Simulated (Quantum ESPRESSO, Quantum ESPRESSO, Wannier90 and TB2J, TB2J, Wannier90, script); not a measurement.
# MnSe: do exchange couplings predict the energies of magnetic orders?

How well do couplings taken about one state of MnSe predict the energy of another order?

Method: PBE, plane waves, collinear spins, in Quantum ESPRESSO, Wannier90 and TB2J.

The database entry behind the starting cell is an old determination (1938), so it need not match the best structure at ambient conditions.

## Step 1: Set-up

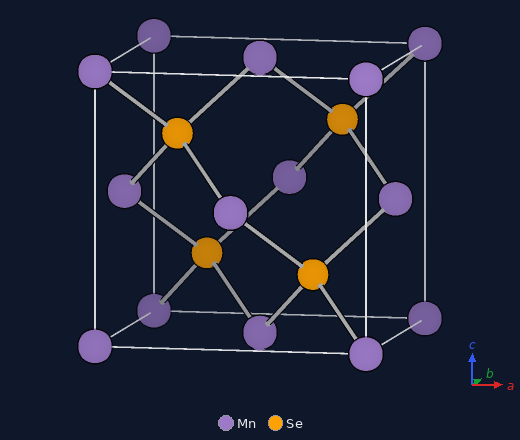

Start, viewed slightly off an axis; manganese light purple, selenium orange. This picture shows the conventional cell, with its axes. Bonds to atoms that aren't drawn are left out. Some periodic images of atoms are drawn too.

The cell is taken from the Crystallography Open Database. 

## Step 2: The magnetic state

Isotropic couplings come from the two spin channels of a collinear state, so this run has no spin–orbit coupling. It also sets the energy scale for the windows.

Starting order: parallel moments.

scf.in reads:

```
&control
  calculation = 'scf', prefix = 'w', outdir = './tmp', pseudo_dir = './pseudo'
/
&system
  ibrav = 0, nat = 2, ntyp = 2
  ecutwfc = 98
  occupations = 'smearing', smearing = 'fd', degauss = 0.003675
  nbnd = 22
  nspin = 2
  starting_magnetization(1) = 0.450
/
&electrons
  conv_thr = 1e-09, mixing_beta = 0.1, mixing_mode = 'plain', electron_maxstep = 100
/
CELL_PARAMETERS angstrom
 0.00000000 2.91000000 2.91000000
 2.91000000 0.00000000 2.91000000
 2.91000000 2.91000000 0.00000000
ATOMIC_SPECIES
 Mn 1.0 Mn.upf
 Se 1.0 Se.upf
ATOMIC_POSITIONS crystal
 Mn 0.00000000 0.00000000 0.00000000
 Se 0.25000000 0.25000000 0.25000000
K_POINTS automatic
 6 6 6 0 0 0
```

Run with:

```sh
OMP_NUM_THREADS=1 mpirun -n 4 pw.x -nk 4 -in scf.in > scf.out
```

Numbers of over 12 decimals in the logs are rounded to 6 here.

The program printed:

```text
[excerpt: banner, timings and solver notes left out]
Program PWSCF v.7.5 starts
     bravais-lattice index     =            0
     lattice parameter (alat)  =       7.7769  a.u.
     unit-cell volume          =     332.5872 (a.u.)^3
     number of atoms/cell      =            2
     number of atomic types    =            2
     number of electrons       =        31.00
     number of Kohn-Sham states=           22
     kinetic-energy cutoff     =      98.0000  Ry
     charge density cutoff     =     392.0000  Ry
     scf convergence threshold =      1.0E-09
     mixing beta               =       0.1000
     number of iterations used =            8  plain     mixing
     Exchange-correlation= PBE
                           (   1   4   3   4   0   0   0)
     celldm(1)=   7.776906  celldm(2)=   0.000000  celldm(3)=   0.000000
     celldm(4)=   0.000000  celldm(5)=   0.000000  celldm(6)=   0.000000
     crystal axes: (cart. coord. in units of alat)
               a(1) = (   0.000000   0.707107   0.707107 )
               a(2) = (   0.707107   0.000000   0.707107 )
               a(3) = (   0.707107   0.707107   0.000000 )
     reciprocal axes: (cart. coord. in units 2 pi/alat)
               b(1) = ( -0.707107  0.707107  0.707107 )
               b(2) = (  0.707107 -0.707107  0.707107 )
               b(3) = (  0.707107  0.707107 -0.707107 )
     PseudoPot. # 1 for Mn read from file:
     ./pseudo/Mn.upf
     Pseudo is Norm-conserving + core correction, Zval = 15.0
     Generated using ONCVPSP code by D. R. Hamann
     PseudoPot. # 2 for Se read from file:
     ./pseudo/Se.upf
     Pseudo is Norm-conserving + core correction, Zval = 16.0
     Generated using ONCVPSP code by D. R. Hamann
     atomic species   valence    mass     pseudopotential
     Mn               15.00     1.00000     Mn( 1.00)
     Se               16.00     1.00000     Se( 1.00)
     Starting magnetic structure
     atomic species   magnetization
     Mn              0.450
     Se              0.000
     24 Sym. Ops. (no inversion) found
   Cartesian axes
     site n.     atom                  positions (alat units)
         1        Mn     tau(   1) = (   0.0000000   0.0000000   0.0000000  )
         2        Se     tau(   2) = (   0.3535534   0.3535534   0.3535534  )
     number of k points=    16  Fermi-Dirac smearing, width (Ry)=  0.0037
[... cut ...]
          k =-0.0000-0.4714 0.4714 (  5450 PWs)   bands (ev):
   -69.0100 -39.1812 -39.1809 -39.1793 -39.1724 -39.1723 -37.6521 -37.6495
   -37.6483  -4.4276   4.2736   4.4927   5.6173   8.8573   9.4120   9.5819
    10.0783  10.4430  13.5500  15.2640  16.8373  17.1893
          k =-0.7071 0.0000 0.0000 (  5434 PWs)   bands (ev):
   -69.0100 -39.1808 -39.1808 -39.1793 -39.1726 -39.1721 -37.6525 -37.6491
   -37.6491  -4.3819   3.6874   5.4940   5.4940   8.6500   9.3923   9.7846
     9.8493   9.8493  12.7160  13.9994  18.5673  20.0786
          k =-0.2357-0.4714 0.7071 (  5447 PWs)   bands (ev):
   -69.0100 -39.1813 -39.1811 -39.1797 -39.1724 -39.1722 -37.6516 -37.6489
   -37.6481  -4.5315   4.0830   5.0802   5.5688   9.0204   9.3640   9.7434
    10.1007  10.6395  13.7432  14.8065  15.1056  17.7398
          k =-0.1179-0.3536 0.5893 (  5440 PWs)   bands (ev):
   -69.0100 -39.1811 -39.1810 -39.1793 -39.1724 -39.1723 -37.6522 -37.6493
   -37.6485  -4.4276   4.1313   4.7338   5.5107   8.8654   9.2886   9.6469
    10.0860  10.4691  14.2801  14.5925  16.0637  17.2968
          k =-0.7071 0.2357 0.0000 (  5472 PWs)   bands (ev):
   -69.0100 -39.1809 -39.1809 -39.1792 -39.1725 -39.1722 -37.6523 -37.6493
   -37.6491  -4.3794   4.0364   4.9208   5.3799   8.6700   9.2424   9.7113
     9.9261  10.3324  13.6887  14.8486  16.8358  17.1287
     the Fermi energy is     8.6285 ev
!    total energy              =    -460.36775589 Ry
     estimated scf accuracy    <          9.0E-10 Ry
     smearing contrib. (-TS)   =      -0.00048012 Ry
     internal energy E=F+TS    =    -460.36727578 Ry
     The total energy is F=E-TS. E is the sum of the following terms:
     one-electron contribution =    -292.47746432 Ry
     hartree contribution      =     152.82086946 Ry
     xc contribution           =     -85.19518752 Ry
     ewald contribution        =    -235.51549340 Ry
     total magnetization       =     4.93 Bohr mag/cell
     absolute magnetization    =     4.93 Bohr mag/cell
     convergence has been achieved in  17 iterations
     XML data file, charge density, pseudopotentials, collected wavefunctions
     Called by init_run:
     Called by electrons:
     Called by c_bands:
     Called by *egterg:
     Called by h_psi:
                                        0.00s GPU  (     422 calls)
     General routines
     Parallel routines
=------------------------------------------------------------------------------=
   JOB DONE.
=------------------------------------------------------------------------------=
=------------------------------------------------------------------------------=
   JOB DONE.
=------------------------------------------------------------------------------=
```

Wall time 20 s (4 MPI ranks of Intel Xeon Platinum 8375C at 2.90GHz (Ice Lake), shared host).

Numbers from this step:

- Fermi energy: 8.629 eV
- magnetization: 4.93 μB
- absolute magnetization: 4.93 μB

Spin moment in the sphere by atom:

| atom | spin moment in the sphere (μB) |
| --- | --- |
| Mn1 | 4.24 |
| Se2 | 0.09 |

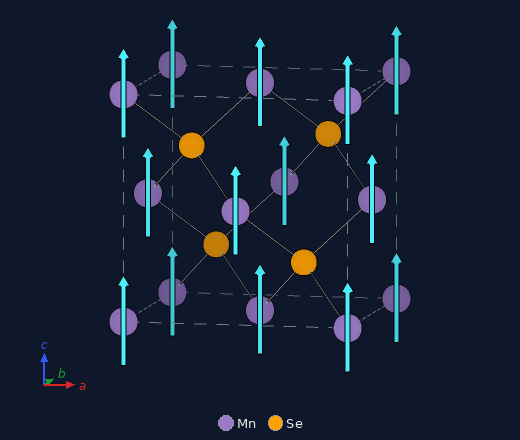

Spin moment in the sphere as arrows, the longest 4.24 μB. Up and down stand for the sign. Arrows give size and sign along the axis of quantisation, drawn up and down the page. Bonds to atoms that aren't drawn are left out. Some periodic images of atoms are drawn too.

The run ends ferromagnetic, in the typed pattern.

## Step 3: Non-self-consistent run

This interface needs every point of a uniform mesh, without symmetry, and many empty states for the outer window.

nscf.in reads:

```
&control
  calculation = 'nscf', prefix = 'w', outdir = './tmp', pseudo_dir = './pseudo', verbosity = 'low'
/
&system
  ibrav = 0, nat = 2, ntyp = 2
  ecutwfc = 98
  occupations = 'smearing', smearing = 'fd', degauss = 0.003675
  nbnd = 26
  nspin = 2
  starting_magnetization(1) = 0.450
  nosym = .true., noinv = .true.
/
&electrons
  conv_thr = 1e-09, mixing_beta = 0.1, mixing_mode = 'plain', electron_maxstep = 100, diago_full_acc = .true.
/
CELL_PARAMETERS angstrom
 0.00000000 2.91000000 2.91000000
 2.91000000 0.00000000 2.91000000
 2.91000000 2.91000000 0.00000000
ATOMIC_SPECIES
 Mn 1.0 Mn.upf
 Se 1.0 Se.upf
ATOMIC_POSITIONS crystal
 Mn 0.00000000 0.00000000 0.00000000
 Se 0.25000000 0.25000000 0.25000000
K_POINTS crystal
64
 0.0000000000 0.0000000000 0.0000000000 0.01562500
 0.0000000000 0.0000000000 0.2500000000 0.01562500
 0.0000000000 0.0000000000 0.5000000000 0.01562500
 ... (the rest of the uniform mesh)
```

Run with:

```sh
OMP_NUM_THREADS=1 mpirun -n 4 pw.x -nk 4 -in nscf.in > nscf.out
```

The program printed:

```text
[excerpt: banner, timings and solver notes left out]
[banner, memory and clock lines left out]
     bravais-lattice index     =            0
     lattice parameter (alat)  =       7.7769  a.u.
     unit-cell volume          =     332.5872 (a.u.)^3
     number of atoms/cell      =            2
     number of atomic types    =            2
     number of electrons       =        31.00
     number of Kohn-Sham states=           26
     kinetic-energy cutoff     =      98.0000  Ry
     charge density cutoff     =     392.0000  Ry
[...]
new r_m :   0.2526 (alat units)  1.9645 (a.u.) for type    2
     The potential is recalculated from file :
     ./tmp/w.save/charge-density
     Starting wfcs are   19 randomized atomic wfcs +    7 random wfcs
     Band Structure Calculation
     End of band structure calculation
     Number of k-points >= 100: set verbosity='high' to print the bands.
     the Fermi energy is     8.6307 ev
     (compare with:     8.6285 eV, computed in scf)
     XML data file, pseudopotentials, collected wavefunctions
                                        0.00s GPU  (    1155 calls)
                                        0.00s GPU  (    1155 calls)
```

The job ended after 34 s (4 MPI ranks; 2.3 min of CPU time).

## Step 4: The interface to Wannier90, spin up

Overlaps and projections are written for Wannier90; the same call with spin_component = 'down' serves the other channel.

pw2wan.in reads:

```
&inputpp
  outdir = './tmp', prefix = 'w', seedname = 'w_up'
  write_mmn = .true., write_amn = .true., spin_component = 'up'
/
```

Run with:

```sh
OMP_NUM_THREADS=1 mpirun -n 4 pw2wannier90.x -in pw2wan.in > pw2wannier90_up.out
```

The program printed:

```text
[excerpt: banner, timings and solver notes left out]
[banner, memory and clock lines left out]
     Reading nscf_save data
     ./tmp/w.save/
     IMPORTANT: XC functional enforced from input :
     Exchange-correlation= PBE
                           (   1   4   3   4   0   0   0)
     Any further DFT definition will be discarded
     Please, verify this is what you really want
     Reading collected, re-writing distributed wavefunctions
      Spin CASE ( up )
  Wannier mode is: standalone
  -----------------
  *** Reading nnkp
  -----------------
[...]
[... cut ...]
    0.353553    0.353553    0.353553  1  2  1    1.000000
    0.353553    0.353553    0.353553  1  3  1    1.000000
  Reading data about k-point neighbours
  All neighbours are found
  Opening pp-files
  *** Compute  A projections
  Number of local k points =      128
  AMN calculated
  ---------------
  *** Compute  M
  ---------------
  Number of local k points =      128
  MMN calculated
  *** Orbital terms are not computed
  *** SHC terms are not computed
  ----------------
  *** Write bands
  ----------------
  *** Plot info is not printed
  *** Parity info is not printed
  ------------
  *** Stop pp
  ------------
     Internal routines:
     Internal routines:
```

It took 8.5 s on 4 MPI ranks.

## Step 5: Wannier90, spin up

The subspace is chosen for smoothness across the zone with the frozen states kept; with no localisation steps the functions are the projections of the trial orbitals on that subspace.

w_up.win reads:

```
num_wann = 10
num_bands = 17
exclude_bands = 1-9
dis_win_max = 20.05
dis_froz_max = 11.63
dis_num_iter = 200
dis_conv_tol = 1e-7
dis_mix_ratio = 0.8
num_iter = 0
conv_tol = 1e-6
conv_window = 4
num_print_cycles = 50
guiding_centres = true
write_hr = true
write_xyz = true
begin projections
f=0.000000,0.000000,0.000000:s;d
f=0.250000,0.250000,0.250000:s;p
end projections
begin unit_cell_cart
ang
 0.00000000 2.91000000 2.91000000
 2.91000000 0.00000000 2.91000000
 2.91000000 2.91000000 0.00000000
end unit_cell_cart
begin atoms_frac
Mn 0.00000000 0.00000000 0.00000000
Se 0.25000000 0.25000000 0.25000000
end atoms_frac
mp_grid = 4 4 4
begin kpoints
 0.0000000000 0.0000000000 0.0000000000
 0.0000000000 0.0000000000 0.2500000000
 0.0000000000 0.0000000000 0.5000000000
 ... (the rest of the uniform mesh)
end kpoints
```

Run with:

```sh
OMP_NUM_THREADS=1 mpirun -n 4 wannier90.x w_up > wannier90_up.out
```

The program printed:

```text
[excerpt: banners, tables of k-points and intermediate centres left out]
                                    SYSTEM
                                    ------
                              Lattice Vectors (Ang)
                    a_1     0.000000   2.910000   2.910000
                    a_2     2.910000   0.000000   2.910000
                    a_3     2.910000   2.910000   0.000000
                   Unit Cell Volume:      49.28434  (Ang^3)
                        Reciprocal-Space Vectors (Ang^-1)
                    b_1    -1.079585   1.079585   1.079585
[...]
 All done: wannier90 exiting
```

This step gave:

```yaml
gauge_invariant_spread: 11.82 Å²
diagonal_spread: 3.031 Å²
off_diagonal_spread: 4.666 Å²
total_spread: 19.52 Å²
```

Interpolated by postw90 (geninterp) along a path through the zone, the model misses the run's bands near the Fermi energy by 31 meV r.m.s. (219 meV at most).

## Step 6: Wannier90, spin down

w_dn.win is the same file as w_up.win; the overlaps are those of the other spin channel.

Run with:

```sh
OMP_NUM_THREADS=1 mpirun -n 4 wannier90.x w_dn > wannier90_dn.out
```

The program printed:

```text
[excerpt: banners, tables of k-points and intermediate centres left out]
                                    SYSTEM
                                    ------
                              Lattice Vectors (Ang)
                    a_1     0.000000   2.910000   2.910000
                    a_2     2.910000   0.000000   2.910000
                    a_3     2.910000   2.910000   0.000000
                   Unit Cell Volume:      49.28434  (Ang^3)
                        Reciprocal-Space Vectors (Ang^-1)
                    b_1    -1.079585   1.079585   1.079585
[...]
 All done: wannier90 exiting
```

This step gave:

| Quantity | Value |
| --- | --- |
| gauge-invariant spread | 11.51 Å² |
| diagonal spread | 0.06589 Å² |
| off-diagonal spread | 3.717 Å² |
| total spread | 15.29 Å² |

Interpolated by postw90 (geninterp) along a path through the zone, the model misses the run's bands near the Fermi energy by 18 meV r.m.s. (60 meV at most).

## Step 7: Couplings by TB2J, mesh 7×7×7

TB2J builds Green's functions from the two spin models and rotates the on-site exchange splitting of each magnetic atom.

Run with:

```sh
OMP_NUM_THREADS=1 wann2J.py --posfile POSCAR --efermi 8.6285 --kmesh 7 7 7 --elements Mn --prefix_up w_up --prefix_down w_dn --emin -15.2 --nz 60 --rcut 8 --np 1 --output_path TB2J_results > tb2j.out
```

The program printed:

```text
TB2J version 0.9.22
Copyright (C) 2018-2026  TB2J group.
This software is distributed with the 2-Clause BSD License, without any warranty. For more details, see the LICENSE file delivered with this software.
Reading atomic structure from file ./POSCAR.
Reading Wannier90 hamiltonian: spin up.
Reading Wannier90 hamiltonian: spin down.
Starting to calculate exchange.
Using CPU for calculation.
starting to prepare eigenvalues and eigenvectors for 343 k-points...
Finished preparing eigenvalues and eigenvectors.
starting to prepare eigenvalues and eigenvectors for 343 k-points...
Finished preparing eigenvalues and eigenvectors.
A gap is found at -14.686219, set emin to it.
Green's function Calculation started.
All calculation finished. The results are in TB2J_results directory.
```

The first shells (meV; mean, least and largest); the sums below use all pairs:

| pair | distance (Å) | pairs | mean | least | largest |
| --- | --- | --- | --- | --- | --- |
| Mn-Mn | 4.115 | 12 | -19.1 | -19.3 | -19.0 |
| Mn-Mn | 5.820 | 6 | 4.45 | 4.44 | 4.45 |

A run on the coarser mesh 5×5×5 gave -21.3 meV for the first shell, so the couplings aren't converged in the mesh.

(Continued in part 2 of 2.)

[Logs and program files are shortened in this print: banners, set-up blocks, solver, clock and traceback lines can be left out without a mark of their own.]

[Logs are printed without paths, hosts, clocks, repeated set-up lines and the standing remarks that a program may print on its own settings, such as how far it seeks lower states.]

[Hosts, paths, dates, database ids (printed as entryN), source tags and the programs' standing remarks are cut or masked in the printed files.]

[Where a cell is said to come from a database of computed structures, the database is the Materials Project.]

[Lattice constants of own cells that a recipe calls measured were typed without a cited source.]
